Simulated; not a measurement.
This input was run:

```
crystal:
  lattice:
    - [3.5911938885, 0.0, 0.0]
    - [0.0, 3.5911938885, 0.0]
    - [0.0, 0.0, 15.2167164435]
  atoms:
    - { symbol: Mg, position: [0.0, 0.0, 0.0] }
    - { symbol: Ni, position: [0.0, 0.0, 0.6606602979] }
    - { symbol: Ni, position: [0.0, 0.0, 0.3393397021] }
    - { symbol: Ni, position: [0.5, 0.5, 0.8293386365] }
    - { symbol: Ni, position: [0.5, 0.5, 0.1706613635] }
    - { symbol: Ni, position: [0.5, 0.5, 0.5] }
    - { symbol: Se, position: [0.0, 0.0, 0.817492708] }
    - { symbol: Se, position: [0.5, 0.5, 0.0] }
    - { symbol: Se, position: [0.0, 0.0, 0.182507292] }
    - { symbol: Se, position: [0.5, 0.5, 0.3363947319] }
    - { symbol: Se, position: [0.0, 0.0, 0.5] }
    - { symbol: Se, position: [0.5, 0.5, 0.6636052681] }
basis:
  ecutwfc: 420
kpoints:
  mp_grid: { grid: [10, 10, 4] }
  band_path:
    path:
      - [[0.0, 0.0, 0.0], [0.0, 0.5, 0.0], [0.5, 0.5, 0.0], [0.0, 0.0, 0.0], [0.0, 0.0, 0.5], [0.0, 0.5, 0.5], [0.5, 0.5, 0.5], [0.0, 0.0, 0.5]]
      - [[0.0, 0.5, 0.0], [0.0, 0.5, 0.5]]
      - [[0.5, 0.5, 0.0], [0.5, 0.5, 0.5]]
    npoints: 10
hamiltonian:
  xc: pbe
scf:
  occupations: { method: gaussian, width: 0.1 }
  n_extra_bands: 30
output:
  forces: true
  stress: true
  eigenvalues: true
  populations: true
  dos: { projected: true, de: 0.02, nscf_kmesh: { grid: [12, 12, 5] } }
  bader: false
  write_density: true
  write_potential: true
  elf: true
  volumetric_format: npy
checkpoint:
  read: start.run
  write: ck
  compress: false
  write_wavefunctions: false
  write_every: 100000
```

Run as:
```bash
dft run input.yaml --threads 1 --pin off --max-ram 2560MiB --backend cpu --events-out ev --progress --plain --runs-dir out
```

What will the band structure and density of states look like? The path is Γ–X–M–Γ–Z–R–A–Z|X–R|M–A.

A metal: 9 bands cross the Fermi level along this path. At X the nearest levels lie 0.65 eV below and 0.28 eV above the Fermi level. 4 bands within 1.5 eV of the Fermi level are narrower than 0.3 eV along the path; they lie between −1.3 and −0.9 eV and signal localised states. The density of states at the Fermi level is about 8.8 per eV and cell (mean within 0.25 eV), or 0.74 per atom.

The run has no spin polarisation, so a magnetic state may lie lower. The structure is an invented one, so it need not be a known or stable phase.

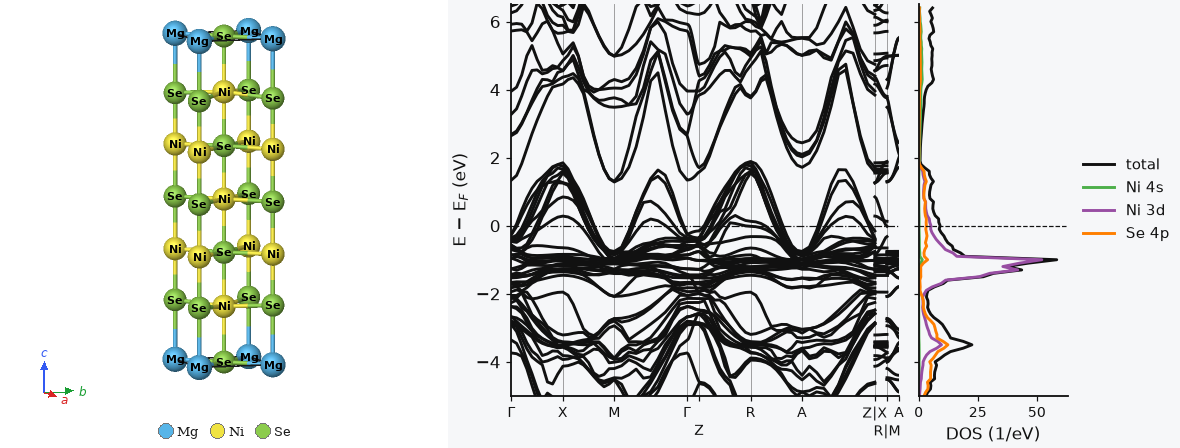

Band structure and density of states, beside the structure. Energies are counted from the Fermi level. The partial curves are projected on Löwdin-orthogonalised atomic shells; they sum to less than the total at higher energies, where shells without a projector contribute.

Timing: the PBE single point behind this (12 atoms in its input) needed 8.2 min of wall time on one thread of Intel Xeon at 2.5 GHz (Skylake/Cascade Lake), with a peak memory of 1.7 GiB. The host was shared, so the time is rough. The program was a development build.
